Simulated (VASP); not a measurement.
# BaTiO3: dielectric calculation

System: BaTiO3 (Pm-3m, 5 atoms in the cell).
Method: Kohn-Sham DFT of a periodic cell, PBEsol, VASP PAW PBE potentials, recommended, no spin polarisation (VASP 6.6.1).

The structure derives from an entry of the Crystallography Open Database. It belongs to a series of runs on one base structure; here: grid = ENCUT=280 k=4x4x4 EDIFF=1e-08 PREC=Accurate LREAL=False SIGMA=0.01.

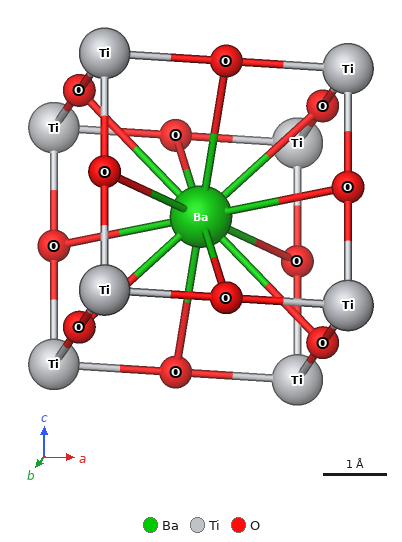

**Figure 1.** The structure as given in the input (ball-and-stick view of the cell of the calculation, seen at an oblique angle).

INCAR
```
  PREC = Accurate
  ENCUT = 280
  EDIFF = 1E-8
  ISMEAR = 0
  SIGMA = 0.01
  LREAL = F
  LASPH = T
  NELM = 100
  ALGO = Normal
  ISIF = 2
  LWAVE = F
  LCHARG = F
  GGA = PS
  LEPSILON = T
```

KPOINTS
```
Automatic mesh
0
Gamma
  4 4 4
```

POSCAR
```
BaTiO3
1.0
    4.0060000000      0.0000000000      0.0000000000
    0.0000000000      4.0060000000      0.0000000000
    0.0000000000      0.0000000000      4.0060000000
Ba Ti O
1 1 3
Direct
    0.5000000000      0.5000000000      0.5000000000
    0.0000000000      0.0000000000      0.0000000000
    0.0000000000      0.0000000000      0.5000000000
    0.0000000000      0.5000000000      0.0000000000
    0.5000000000      0.0000000000      0.0000000000
```

Run on 1 thread of Intel Xeon (Granite Rapids), 64 GiB of memory available, shared host.

Launched with:
```bash
cat potpaw_PBE.64/Ba_sv/POTCAR potpaw_PBE.64/Ti_sv/POTCAR potpaw_PBE.64/O/POTCAR > POTCAR
mpirun -np 1 vasp_std > vasp.out
```

OSZICAR
```
N       E                     dE             d eps       ncg     rms          rms(c)
DAV:   1     0.312957792554E+03    0.31296E+03   -0.14692E+04   488   0.114E+03
DAV:   2    -0.299181637105E+02   -0.34288E+03   -0.33587E+03   648   0.371E+02
DAV:   3    -0.504811991859E+02   -0.20563E+02   -0.20544E+02   624   0.105E+02
DAV:   4    -0.512198434454E+02   -0.73864E+00   -0.73843E+00   712   0.168E+01
DAV:   5    -0.512344662800E+02   -0.14623E-01   -0.14623E-01   648   0.203E+00    0.215E+01
DAV:   6    -0.424849387829E+02    0.87495E+01   -0.48895E+01   696   0.650E+01    0.918E+00
DAV:   7    -0.424267982332E+02    0.58141E-01   -0.60660E+00   600   0.159E+01    0.578E+00
DAV:   8    -0.424484226278E+02   -0.21624E-01   -0.22157E+00   584   0.132E+01    0.353E+00
DAV:   9    -0.422882198840E+02    0.16020E+00   -0.69909E-01   584   0.759E+00    0.756E-01
DAV:  10    -0.422967667447E+02   -0.85469E-02   -0.94357E-02   576   0.171E+00    0.839E-01
[... 281 further cycles ...]
RMM:  14    -0.118610101139E+01   -0.10936E-04    0.29715E-04  1725   0.311E-03    0.218E-04
RMM:  15    -0.118611094851E+01   -0.99371E-05    0.29562E-04  1597   0.246E-03    0.224E-04
RMM:  16    -0.118611114527E+01   -0.19676E-06    0.26588E-04  1425   0.189E-03    0.542E-04
RMM:  17    -0.118611944687E+01   -0.83016E-05    0.24786E-04  1409   0.149E-03    0.570E-04
RMM:  18    -0.118612492828E+01   -0.54814E-05    0.21771E-04  1188   0.113E-03    0.694E-04
RMM:  19    -0.118613163498E+01   -0.67067E-05    0.19173E-04  1351   0.948E-04    0.727E-04
RMM:  20    -0.118613479068E+01   -0.31557E-05    0.15478E-04   619   0.674E-04    0.880E-04
RMM:  21    -0.118613742894E+01   -0.26383E-05    0.11760E-04   661   0.501E-04    0.977E-04
RMM:  22    -0.118613965143E+01   -0.22225E-05    0.79678E-05   833   0.359E-04    0.104E-03
RMM:  23    -0.118614152586E+01   -0.18744E-05    0.47400E-05   826   0.252E-04    0.105E-03
```

Parts of OUTCAR
```
PREC = Accurate
   ENCUT = 280
   EDIFF = 1E-8
   ISMEAR = 0
   LREAL = F
   LASPH = T
   NELM = 100
   ISIF = 2
   GGA = PS
   LEPSILON = T

 Found     10 irreducible k-points:

 Following reciprocal coordinates:
            Coordinates               Weight
  0.000000  0.000000  0.000000      1.000000
  0.250000  0.000000  0.000000      6.000000
  0.500000  0.000000  0.000000      3.000000
  0.250000  0.250000  0.000000     12.000000
  0.500000  0.250000  0.000000     12.000000
  0.500000  0.500000  0.000000      3.000000
   k-points           NKPTS =     10   k-points in BZ     NKDIM =     10   number of bands    NBANDS=     24
   number of dos      NEDOS =    301   number of ions     NIONS =      5
   total plane-waves  NPLWV =  13824
   dimension x,y,z NGX =    24 NGY =   24 NGZ =   24
   dimension x,y,z NGXF=    48 NGYF=   48 NGZF=   48
   ions per type =               1   1   3
   NGX,Y,Z   is equivalent  to a cutoff of   9.96,  9.96,  9.96 a.u.
   NGXF,Y,Z  is equivalent  to a cutoff of  19.92, 19.92, 19.92 a.u.
 SYSTEM =  unknown system
   PREC   = accura    normal or accurate (medium, high low for compatibility)
   ISTART =      0    job   : 0-new  1-cont  2-samecut
   ICHARG =      2    charge: 1-file 2-atom 10-const
   ISPIN  =      1    spin polarized calculation?
   LNONCOLLINEAR =      F non collinear calculations
   LSORBIT =      F    spin-orbit coupling
   LASPH  =      T    aspherical Exc in radial PAW
   ENCUT  =  280.0 eV  20.58 Ry    4.54 a.u.   5.47  5.47  5.47*2*pi/ulx,y,z
   NELM   =    100;   NELMIN=  2; NELMDL= -5     # of ELM steps
   EDIFF  = 0.1E-07   stopping-criterion for ELM
   LREAL  =      F    real-space projection
   EDIFFG = 0.1E-06   stopping-criterion for IOM
   NSW    =      0    number of steps for IOM
   IBRION =     -1    ionic relax: 0-MD 1-quasi-New 2-CG
   NFREE  =      0    steps in history (QN), initial steepest desc. (CG)
   ISIF   =      2    stress and relaxation
   ISYM   =      2    0-nonsym 1-usesym 2-fastsym
   POTIM  = 0.5000    time-step for ionic-motion
   TEBEG  =    0.0;   TEEND  =   0.0 temperature during run
   PSTRESS=    0.0 pullay stress
   NELECT =      40.0000    total number of electrons
   NUPDOWN=      -1.0000    fix difference up-down
   EMIN   =  10.00;   EMAX   =-10.00  energy-range for DOS
   EFERMI =   0.00;   METHOD = LEGACY
   ISMEAR =     0;   SIGMA  =   0.01  broadening in eV -4-tet -1-fermi 0-gaus
   EFERMI_NEDOS =   21; number of points for ismear=-14 and -15
   IALGO  =     38    algorithm
   IMIX   =      4    mixing-type and parameters
     AMIX     =   0.40;   BMIX     =  1.00
     AMIX_MAG =   1.60;   BMIX_MAG =  1.00
  volume/ion in A,a.u.               =      12.86        86.77
  Fermi-wavevector in a.u.,A,eV,Ry     =   1.397603  2.641087 26.576187  1.953295
  Thomas-Fermi vector in A             =   2.520843
   LORBIT       =      0    0 simple, 1 ext, 2 COOP (PROOUT), +10 PAW based schemes
   GGA     = PS    functional components
   LHFCALC =     F    Hartree Fock is set to
   AEXX    =    0.0000 exact exchange contribution
   IVDW    =     0    specifies the selected vdW correction
   LEPSILON=     T    determine dielectric tensor
   LRPA    =     F    only Hartree local field effects (RPA)
 non-spin polarized calculation
 Gauss-broadening in eV      SIGMA  =   0.01
  energy-cutoff  :      280.00
  volume of cell :       64.29
 maximum number of plane-waves:       692
 NGX is ok and might be reduce to    24
   NGX = 11   NGY = 11   NGZ = 11

--------------------------------------- Ionic step        1  -------------------------------------------

 number of electron      39.9999976 magnetization

 E-fermi :   3.7652     XC(G=0): -11.5061     alpha+bet :-14.5031

 val. band max:        3.6664308263   @ k =   0.5000   0.5000   0.5000
 cond. band min:       5.3250677498   @ k =   0.0000   0.0000   0.0000
 fundamental gap:      1.6586369234
 Fermi energy:         3.7651800780

 k-point     1 :       0.0000    0.0000    0.0000
  band No.  band energies     occupation
      1     -52.7606      2.00000
      2     -29.0979      2.00000
      3     -29.0979      2.00000
      4     -29.0979      2.00000
      5     -21.0766      2.00000
      6     -13.3733      2.00000
      7     -12.7148      2.00000
      8     -12.7148      2.00000
      9      -6.2617      2.00000
     10      -6.2617      2.00000
     11      -6.2617      2.00000
     12       1.2493      2.00000
     13       1.2493      2.00000
     14       1.2493      2.00000
     15       2.5478      2.00000
     16       2.5478      2.00000
     17       2.5478      2.00000
     18       3.4503      2.00000
     19       3.4503      2.00000
     20       3.4503      2.00000
     21       5.3251      0.00000
     22       5.3251      0.00000
     23       5.3251      0.00000
     24       7.5112      0.00000

 k-point     2 :       0.2500    0.0000    0.0000
  band No.  band energies     occupation
      1     -52.7601      2.00000
      2     -29.1244      2.00000
      3     -29.0967      2.00000
      4     -29.0967      2.00000
      5     -21.0158      2.00000
      6     -13.4430      2.00000
      7     -12.6951      2.00000
      8     -12.6179      2.00000
      9      -6.1751      2.00000
     10      -6.1751      2.00000
     11      -6.0576      2.00000
     12       0.4145      2.00000
     13       1.0839      2.00000
     14       1.0839      2.00000
     15       2.0166      2.00000
     16       2.0166      2.00000
     17       2.0597      2.00000
     18       2.3537      2.00000
     19       3.1218      2.00000
     20       3.1218      2.00000
     21       5.4042      0.00000
     22       6.3132      0.00000
     23       6.3132      0.00000
     24       7.5162      0.00000

 k-point     3 :       0.5000    0.0000    0.0000
  band No.  band energies     occupation
      1     -52.7597      2.00000
      2     -29.1508      2.00000
      3     -29.0958      2.00000
      4     -29.0958      2.00000
      5     -20.9532      2.00000
      6     -13.5851      2.00000
      7     -12.6840      2.00000
      8     -12.4160      2.00000
      9      -6.0844      2.00000
     10      -6.0844      2.00000
     11      -5.8556      2.00000
     12      -0.4061      2.00000
     13       0.7669      2.00000
     14       0.7669      2.00000
     15       1.6588      2.00000
     16       1.6868      2.00000
     17       1.7600      2.00000
     18       1.7600      2.00000
     19       2.8952      2.00000
     20       2.8952      2.00000
     21       5.4872      0.00000
     22       7.0996      0.00000
     23       7.0996      0.00000
     24       7.5169      0.00000

 k-point     4 :       0.2500    0.2500    0.0000
  band No.  band energies     occupation
      1     -52.7597      2.00000
      2     -29.1236      2.00000
      3     -29.1226      2.00000
      4     -29.0958      2.00000
      5     -20.9656      2.00000
      6     -13.3341      2.00000
      7     -12.6890      2.00000
      8     -12.6233      2.00000
      9      -6.2840      2.00000
     10      -6.0799      2.00000
     11      -5.9839      2.00000
     12       0.0492      2.00000
     13       0.5373      2.00000
     14       0.8918      2.00000
     15       1.0514      2.00000
     16       1.5149      2.00000
     17       2.1112      2.00000
     18       2.5828      2.00000
     19       2.6466      2.00000
     20       3.1209      2.00000
     21       6.2704      0.00000
     22       6.4014      0.00000
     23       6.6431      0.00000
     24       8.0831      0.00000

 k-point     5 :       0.5000    0.2500    0.0000
  band No.  band energies     occupation
      1     -52.7592      2.00000
      2     -29.1490      2.00000
      3     -29.1216      2.00000
      4     -29.0950      2.00000
      5     -20.9143      2.00000
      6     -13.3389      2.00000
      7     -12.6471      2.00000
      8     -12.5338      2.00000
      9      -6.2122      2.00000
     10      -6.0969      2.00000
     11      -5.9792      2.00000
     12      -0.5234      2.00000
     13       0.1390      2.00000
     14       0.3360      2.00000
     15       0.8086      2.00000
     16       1.2969      2.00000
     17       2.2168      2.00000
     18       2.2786      2.00000
     19       2.4878      2.00000
     20       3.1175      2.00000
     21       6.3681      0.00000
     22       7.0995      0.00000
     23       7.2178      0.00000
     24       8.1793      0.00000

 k-point     6 :       0.5000    0.5000    0.0000
  band No.  band energies     occupation
      1     -52.7587      2.00000
      2     -29.1472      2.00000
      3     -29.1472      2.00000
      4     -29.0939      2.00000
      5     -20.8745      2.00000
      6     -13.0264      2.00000
      7     -12.6442      2.00000
      8     -12.6442      2.00000
      9      -6.3114      2.00000
     10      -6.3114      2.00000
     11      -5.8664      2.00000
     12      -0.7357      2.00000
     13      -0.4852      2.00000
     14      -0.2715      2.00000
     15       0.8696      2.00000
     16       0.8696      2.00000
     17       1.8319      2.00000
     18       2.7666      2.00000
     19       2.7666      2.00000
     20       3.5633      2.00000
     21       7.1047      0.00000
     22       7.1047      0.00000
     23       7.5207      0.00000
     24       8.3573      0.00000

 [... further k-points ...]

  FORCE on cell =-STRESS in cart. coord.  units (eV):
  Direction    XX          YY          ZZ          XY          YZ          ZX
  --------------------------------------------------------------------------------------
  -------------------------------------------------------------------------------------
  Total      -20.9981508    -20.9981508    -20.9981508      0.0000000     -0.0000000      0.0000000
  in kB     -523.3097156   -523.3097156   -523.3097156      0.0000000     -0.0000000      0.0000000
  external PRESSURE =    -523.3097156 kB  Pullay stress =       0.0000000 kB

 VOLUME and BASIS-vectors are now :
 -----------------------------------------------------------------------------
  energy-cutoff  :      280.00
  volume of cell :       64.29
      direct lattice vectors                 reciprocal lattice vectors
     4.006000000  0.000000000  0.000000000     0.249625562  0.000000000  0.000000000
     0.000000000  4.006000000  0.000000000     0.000000000  0.249625562  0.000000000
     0.000000000  0.000000000  4.006000000     0.000000000  0.000000000  0.249625562

 POSITION                                       TOTAL-FORCE (eV/Angst)
 -----------------------------------------------------------------------------------
      2.00300      2.00300      2.00300         0.000000      0.000000      0.000000
      0.00000      0.00000      0.00000         0.000000      0.000000      0.000000
      0.00000      0.00000      2.00300         0.000000      0.000000      0.000000
      0.00000      2.00300      0.00000         0.000000      0.000000      0.000000
      2.00300      0.00000      0.00000         0.000000      0.000000      0.000000
 -----------------------------------------------------------------------------------
    total drift:                                0.000000      0.000000     -0.000000

  FREE ENERGIE OF THE ION-ELECTRON SYSTEM (eV)
  ---------------------------------------------------
  free  energy   TOTEN  =       -42.2852391920 eV

  energy  without entropy=      -42.2852391920  energy(sigma->0) =      -42.28523919

 HEAD OF MICROSCOPIC STATIC DIELECTRIC TENSOR (INDEPENDENT PARTICLE, excluding Hartree and local field effects)
 ------------------------------------------------------
           7.565340     0.000000     0.000000
           0.000000     7.565340     0.000000
          -0.000000    -0.000000     7.565340
 ------------------------------------------------------

 Free energy of the ion-electron system (eV)
  ---------------------------------------------------
  ---------------------------------------------------
  free energy    TOTEN  =        -1.18611963 eV

  energy without entropy =       -1.18611963

------------------------ aborting loop because EDIFF is reached ----------------------------------------

--------------------------------------- Ionic step        2  -------------------------------------------

------------------------ aborting loop because EDIFF is reached ----------------------------------------

--------------------------------------- Ionic step        3  -------------------------------------------

 Free energy of the ion-electron system (eV)
  ---------------------------------------------------
  ---------------------------------------------------
  free energy    TOTEN  =        -1.18614153 eV

  energy without entropy =       -1.18614153

------------------------ aborting loop because EDIFF is reached ----------------------------------------

 PIEZOELECTRIC TENSOR FIELD DIRECTION 3  (e Angst)
 -----------------------------------------------------------------------------
     0.00711  0.00000 -0.00000           ( -0.00002  0.00000  0.00000)
     0.00000  0.00711 -0.00000           (  0.00000 -0.00002  0.00000)
     0.00000  0.00000 -0.01289           (  0.00000  0.00000  0.00026)

 PIEZOELECTRIC TENSOR FIELD DIRECTION 3  (C/m^2)
 -----------------------------------------------------------------------------
     0.00177  0.00000 -0.00000
     0.00000  0.00177 -0.00000
     0.00000  0.00000 -0.00321

 MACROSCOPIC STATIC DIELECTRIC TENSOR (including local field effects in DFT)
 ------------------------------------------------------
           7.372984     0.000000     0.000000
           0.000000     7.372984     0.000000
          -0.000000     0.000000     7.372984
 ------------------------------------------------------

 PIEZOELECTRIC TENSOR (including local field effects)  for field in x, y, z        (e  Angst)
          XX          YY          ZZ          XY          YZ          ZX
  --------------------------------------------------------------------------------
  x     0.00000     0.00000     0.00000     0.00000     0.00000     0.00000
  y     0.00000     0.00000     0.00000     0.00000     0.00000     0.00000
  z     0.00000     0.00000     0.00000     0.00000     0.00000     0.00000

 PIEZOELECTRIC TENSOR (including local field effects)  for field in x, y, z        (C/m^2)
          XX          YY          ZZ          XY          YZ          ZX
  --------------------------------------------------------------------------------
  x     0.00000     0.00000     0.00000     0.00000     0.00000     0.00000
  y     0.00000     0.00000     0.00000     0.00000     0.00000     0.00000
  z     0.00000     0.00000     0.00000     0.00000     0.00000     0.00000

 BORN EFFECTIVE CHARGES (including local field effects) (in |e|, cummulative output)
 ---------------------------------------------------------------------------------
 ion    1
    1     2.74554     0.00000     0.00000
    2     0.00000     2.74554     0.00000
    3     0.00000     0.00000     2.74554
 ion    2
    1     7.99539     0.00000    -0.00000
    2     0.00000     7.99539     0.00000
    3     0.00000    -0.00000     7.99539
 ion    3
    1    -2.19928     0.00000    -0.00000
    2     0.00000    -2.19928    -0.00000
    3     0.00000     0.00000    -6.34237
 ion    4
    1    -2.19928     0.00000     0.00000
    2     0.00000    -6.34237    -0.00000
    3    -0.00000     0.00000    -2.19928
 ion    5
    1    -6.34237    -0.00000    -0.00000
    2     0.00000    -2.19928     0.00000
    3     0.00000    -0.00000    -2.19928
```

CONTCAR
```
BaTiO3
   1.00000000000000
     4.0060000000000002    0.0000000000000000    0.0000000000000000
     0.0000000000000000    4.0060000000000002    0.0000000000000000
     0.0000000000000000    0.0000000000000000    4.0060000000000002
  Ba              Ti              O
     1     1     3
Direct
     0.5000000000000000    0.5000000000000000    0.5000000000000000
     0.0000000000000000    0.0000000000000000    0.0000000000000000
     0.0000000000000000    0.0000000000000000    0.5000000000000000
     0.0000000000000000    0.5000000000000000    0.0000000000000000
     0.5000000000000000    0.0000000000000000    0.0000000000000000

  0.00000000E+00  0.00000000E+00  0.00000000E+00
  0.00000000E+00  0.00000000E+00  0.00000000E+00
  0.00000000E+00  0.00000000E+00  0.00000000E+00
  0.00000000E+00  0.00000000E+00  0.00000000E+00
  0.00000000E+00  0.00000000E+00  0.00000000E+00
```

Key numbers

| quantity | value |
| --- | --- |
| outcome | converged |
| space group (tolerance 0.01 Å) | Pm-3m (221) |
| electrons treated | 40 |
| Fermi energy of the self-consistent step | 3.765 eV |
| gap on the k-point mesh | 1.66 eV |
| ε∞ (xx, yy, zz) | 7.37, 7.37, 7.37 |
| wall time | 92 s |
| peak memory | 0.17 GiB |

Notes

Settings chosen away from the usual ones: grid = ENCUT=280 k=4x4x4 EDIFF=1e-08 PREC=Accurate LREAL=False SIGMA=0.01. The settings depart from the standard set-up of this series, which can bear on the numbers.
